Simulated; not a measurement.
# BH5P2S: single points with varied inputs, part 2 of 2

Gaussian basis; the settings change from run to run.

## Step 8: MP2/def2-TZVPP

Options: coordinates scaled by 1.25.

Input file in.yaml:

```yaml
crystal:
  periodic: [false, false, false]
  atoms:
    - {symbol: P, position_ang: [0.620631, 3.036130, 0.405833]}
    - {symbol: B, position_ang: [0.461148, 0.794729, -0.344970]}
    - {symbol: S, position_ang: [-0.504627, -0.742119, 0.933374]}
    - {symbol: P, position_ang: [0.043539, -2.987585, -0.395742]}
    - {symbol: H, position_ang: [0.116049, 3.829588, -1.092957]}
    - {symbol: H, position_ang: [-0.911431, 3.206422, 1.274614]}
    - {symbol: H, position_ang: [1.141731, 0.399534, -1.611450]}
    - {symbol: H, position_ang: [-1.562032, -3.717158, -0.182327]}
    - {symbol: H, position_ang: [0.705741, -3.877540, 0.992247]}
basis:
  gaussian: {orbitals: def2-TZVPP}
hamiltonian: {xc: {name: HF}}
correlation: {method: mp2}
output: {forces: true}
```

On the command line:

```bash
> dft run in.yaml --threads 2 --pin off --events-out ev --progress --plain --max-ram 4352MiB
```

The program printed:

```text
Functional definition: HF
  name "HF"
  cite "Fock, Z. Phys. 61, 126 (1930) doi:10.1007/BF01340294"
  parent pbe
  exchange = exact_x
  correlation = 0
1307 factors; integrals over basis functions are off by at most 1.1e-3 eV
mean field evaluation 1: about -30103.3944 eV, gradient 2.0e1 eV
mean field evaluation 2: about -30103.6100 eV, gradient 2.1e1 eV
mean field evaluation 4: about -30105.9062 eV, gradient 3.8e0 eV
mean field evaluation 8: about -30106.0286 eV, gradient 3.0e-1 eV
mean field -30106.03003406 eV, -1106.3761971517 hartree, gradient 3.6e-6 eV, S^2 0.000000; 0 other end points of the search recorded, 0 dependent functions left out; unrestricted orbitals would lower it
mean field evaluation 16: about -30106.0037 eV, gradient 6.2e0 eV
16 core orbitals not correlated: weight in the atoms' cores, before any rotation towards them, 1.000 or more for the frozen orbitals, at most 0.000 for the correlated occupied ones
reference -30106.03003406 eV, -1106.3761971517 hartree; 12, 12 occupied and 199, 199 virtual orbitals, 1307 factors
second order -16.35389395 eV of doubles, -0.00000000 eV of singles
the calculation of the forces begins
Total energy: -30122.38392801 eV, -1106.9771916693 hartree
Atom 0 at     0.620631     3.036130     0.405833 Å, force    -3.728614    -0.754015    -1.779641 eV/Å
Atom 1 at     0.461148     0.794729    -0.344970 Å, force     0.030982    -1.005191    -0.293925 eV/Å
Atom 2 at    -0.504627    -0.742119     0.933374 Å, force     2.115525     0.581384    -3.279015 eV/Å
Atom 3 at     0.043539    -2.987585    -0.395742 Å, force    -2.140372    -0.860788     4.018022 eV/Å
Atom 4 at     0.116049     3.829588    -1.092957 Å, force     0.769702    -1.801689     2.965830 eV/Å
Atom 5 at    -0.911431     3.206422     1.274614 Å, force     2.938923    -0.499989    -1.980482 eV/Å
Atom 6 at     1.141731     0.399534    -1.611450 Å, force    -1.727781     0.940065     3.250257 eV/Å
Atom 7 at    -1.562032    -3.717158    -0.182327 Å, force     3.182089     1.539284    -0.253496 eV/Å
Atom 8 at     0.705741    -3.877540     0.992247 Å, force    -1.440454     1.860939    -2.647550 eV/Å
Dipole moment:     0.052947    -0.213741    -0.215887 e Å
```

It took 13 s on 2 threads of Intel Xeon Platinum 8175M at 2.50GHz, shared host; peak memory 0.64 GiB.

Largest force 4.633 eV/Å, dipole 1.48 D.

## Step 9: BHLYP/cc-pVTZ

Input file in.yaml:

```yaml
crystal:
  periodic: [false, false, false]
  atoms:
    - {symbol: P, position_ang: [0.496505, 2.428904, 0.324666]}
    - {symbol: B, position_ang: [0.368919, 0.635783, -0.275976]}
    - {symbol: S, position_ang: [-0.403701, -0.593696, 0.746700]}
    - {symbol: P, position_ang: [0.034831, -2.390068, -0.316594]}
    - {symbol: H, position_ang: [0.092839, 3.063670, -0.874365]}
    - {symbol: H, position_ang: [-0.729145, 2.565138, 1.019692]}
    - {symbol: H, position_ang: [0.913385, 0.319627, -1.289160]}
    - {symbol: H, position_ang: [-1.249626, -2.973727, -0.145862]}
    - {symbol: H, position_ang: [0.564593, -3.102032, 0.793798]}
basis:
  gaussian: {orbitals: cc-pVTZ}
hamiltonian: {xc: {name: BHLYP}}
output: {forces: true}
```

Same command.

The program printed:

```text
Functional definition: BHLYP
  name "BHLYP"
  cite "Becke, J. Chem. Phys. 98, 1372 (1993) doi:10.1063/1.464304"
  cite "Becke, Phys. Rev. A 38, 3098 (1988) doi:10.1103/PhysRevA.38.3098"
  cite "Lee, Yang & Parr, Phys. Rev. B 37, 785 (1988) doi:10.1103/PhysRevB.37.785"
  parameter a = 0.5
  exchange = (1 - a)*b88_x + a*exact_x
  correlation = lyp_c
1511 factors; their error is unknown
mean field evaluation 1: about -30170.7374 eV, gradient 1.7e1 eV
mean field evaluation 2: about -30171.2551 eV, gradient 1.3e1 eV
mean field evaluation 4: about -30171.7975 eV, gradient 7.8e-1 eV
mean field evaluation 8: about -30172.1737 eV, gradient 6.0e-1 eV
mean field evaluation 16: about -30172.1740 eV, gradient 4.7e-5 eV
mean field -30172.17397210 eV, -1108.8069420405 hartree, gradient 4.7e-5 eV, S^2 0.000000; 0 other end points of the search recorded, 0 dependent functions left out
the calculation of the forces begins
reference -30172.17417274 eV, -1108.8069494140 hartree; 28, 28 occupied and 174, 174 virtual orbitals, 1511 factors
Total energy: -30172.17417274 eV, -1108.8069494140 hartree
Atom 0 at     0.496505     2.428904     0.324666 Å, force    -0.265794     0.234590    -0.091484 eV/Å
Atom 1 at     0.368919     0.635783    -0.275976 Å, force     0.183322    -0.080126    -0.261924 eV/Å
Atom 2 at    -0.403701    -0.593696     0.746700 Å, force    -0.023707     0.061553     0.033869 eV/Å
Atom 3 at     0.034831    -2.390068    -0.316594 Å, force    -0.177893    -0.417854     0.267077 eV/Å
Atom 4 at     0.092839     3.063670    -0.874365 Å, force     0.076184    -0.065699     0.174755 eV/Å
Atom 5 at    -0.729145     2.565138     1.019692 Å, force     0.192127    -0.015560    -0.088090 eV/Å
Atom 6 at     0.913385     0.319627    -1.289160 Å, force    -0.155055     0.086830     0.269648 eV/Å
Atom 7 at    -1.249626    -2.973727    -0.145862 Å, force     0.205092     0.087943    -0.090962 eV/Å
Atom 8 at     0.564593    -3.102032     0.793798 Å, force    -0.034275     0.108323    -0.212888 eV/Å
Dipole moment:    -0.124837    -0.219785    -0.073500 e Å
```

It took 7 s on 2 threads of Intel Xeon Platinum 8175M at 2.50GHz, shared host; peak memory 0.57 GiB.

Largest force 0.527 eV/Å, dipole 1.26 D.

## Step 10: HSE06/6-31G*

Changes to in.yaml since step 9:

```diff
@@ -13,4 +13,4 @@
 basis:
-  gaussian: {orbitals: cc-pVTZ}
-hamiltonian: {xc: {name: BHLYP}}
+  gaussian: {orbitals: "6-31G*"}
+hamiltonian: {xc: {name: HSE06}}
 output: {forces: true}
```

The command is unchanged.

The program printed:

```text
Functional definition: HSE06
  name "HSE06"
  cite "Heyd, Scuseria & Ernzerhof, J. Chem. Phys. 118, 8207 (2003) doi:10.1063/1.1564060"
  cite "Krukau, Vydrov, Izmaylov & Scuseria, J. Chem. Phys. 125, 224106 (2006) doi:10.1063/1.2404663"
  cite "Heyd & Scuseria, J. Chem. Phys. 120, 7274 (2004) doi:10.1063/1.1668634"
  cite "Ernzerhof & Perdew, J. Chem. Phys. 109, 3313 (1998) doi:10.1063/1.476928"
  cite "Perdew, Burke & Ernzerhof, Phys. Rev. Lett. 77, 3865 (1996) doi:10.1103/PhysRevLett.77.3865"
  parent pbe
  parameter a = 0.25
  parameter omega = 0.11/bohr
  # The whole range is PBE's own exchange, as in plane waves. The composition of these papers is wPBEh.
  exchange = pbe_x - a*pbe_x_sr(omega) + a*exact_x_sr(omega)
  correlation = pbe_c
799 factors; integrals over basis functions are off by at most 8.1e-4 eV
107 factors; integrals over basis functions are off by at most 4.5e-7 eV
mean field evaluation 1: about -30155.9349 eV, gradient 1.6e1 eV
mean field evaluation 2: about -30155.7891 eV, gradient 1.8e1 eV
mean field evaluation 4: about -30156.8839 eV, gradient 7.1e-1 eV
mean field evaluation 8: about -30157.1257 eV, gradient 1.8e-1 eV
mean field evaluation 16: about -30157.1258 eV, gradient 2.7e-5 eV
mean field -30157.12584744 eV, -1108.2539336592 hartree, gradient 2.6e-5 eV, S^2 0.000000; 0 other end points of the search recorded, 0 dependent functions left out
the calculation of the forces begins
reference -30157.12588447 eV, -1108.2539350202 hartree; 28, 28 occupied and 54, 54 virtual orbitals, 799 factors
Total energy: -30157.12588447 eV, -1108.2539350202 hartree
Atom 0 at     0.496505     2.428904     0.324666 Å, force     0.064706     0.116270     0.045095 eV/Å
Atom 1 at     0.368919     0.635783    -0.275976 Å, force     0.065601     0.078140    -0.094155 eV/Å
Atom 2 at    -0.403701    -0.593696     0.746700 Å, force    -0.122118     0.048336     0.199067 eV/Å
Atom 3 at     0.034831    -2.390068    -0.316594 Å, force     0.024113    -0.216498    -0.087077 eV/Å
Atom 4 at     0.092839     3.063670    -0.874365 Å, force    -0.015086     0.046192    -0.044168 eV/Å
Atom 5 at    -0.729145     2.565138     1.019692 Å, force    -0.045665     0.027448     0.034335 eV/Å
Atom 6 at     0.913385     0.319627    -1.289160 Å, force     0.027611    -0.017466    -0.044456 eV/Å
Atom 7 at    -1.249626    -2.973727    -0.145862 Å, force    -0.037514    -0.038866    -0.022815 eV/Å
Atom 8 at     0.564593    -3.102032     0.793798 Å, force     0.038351    -0.043556     0.014174 eV/Å
Dipole moment:    -0.176794    -0.248161    -0.073892 e Å
```

Wall time 3.1 s (2 threads of Intel Xeon Platinum 8175M at 2.50GHz, shared host).

Largest force 0.238 eV/Å, dipole 1.51 D.

## Step 11: All runs side by side

```csv
level,charge,multiplicity,geometry,functions,energy (eV),time
r2SCAN0/aug-cc-pVTZ,0,1,relaxed,311,-30169.841,14 s
B3LYP5/def2-SVP,0,1,relaxed,93,-30157.311,2.8 s
PBEsol/def2-TZVPD,0,1,relaxed,214,-30104.946,4.8 s
B3LYP/def2-SVP,0,1,relaxed,93,-30163.084,1.2 s
HF/def2-TZVP,0,1,relaxed,172,-30113.979,1.9 s
RPBE/cc-pVDZ,0,1,relaxed,93,-30168.886,2 s
MP2/def2-TZVPP,0,1,scaled,227,-30122.384,13 s
BHLYP/cc-pVTZ,0,1,relaxed,202,-30172.174,7 s
HSE06/6-31G*,0,1,relaxed,82,-30157.126,3.1 s
```

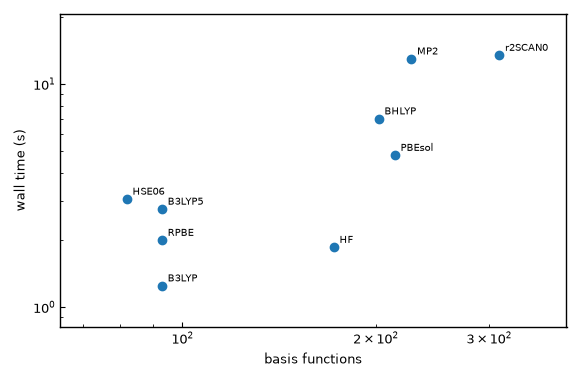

Wall time against the number of basis functions (shared host).

## Step 12: What came out

What follows sums up all 2 parts.

| quantity | value |
| --- | --- |
| runs | 9 |
| quickest | B3LYP/def2-SVP, 1.2 s |
| slowest | r2SCAN0/aug-cc-pVTZ, 14 s |
| spread of total energies, same state and geometry | 67.2 eV |
| dipole, same state and geometry | 1.10 to 1.51 D |

What this shows: r2SCAN0/aug-cc-pVTZ took 11 times as long as B3LYP/def2-SVP. The jobs differ in tasks and options as well as level. The totals spread over 67 eV; they can't be compared across methods or bases. At the PBE0-D4/def2-TZVP geometry and in the same state, runs without warnings or point charges leave forces up to 1.12 eV/Å (RPBE/cc-pVDZ), against 4.6 eV/Å where the atoms were moved. At that geometry and state the dipole changes by 37 % between the lowest and highest value.
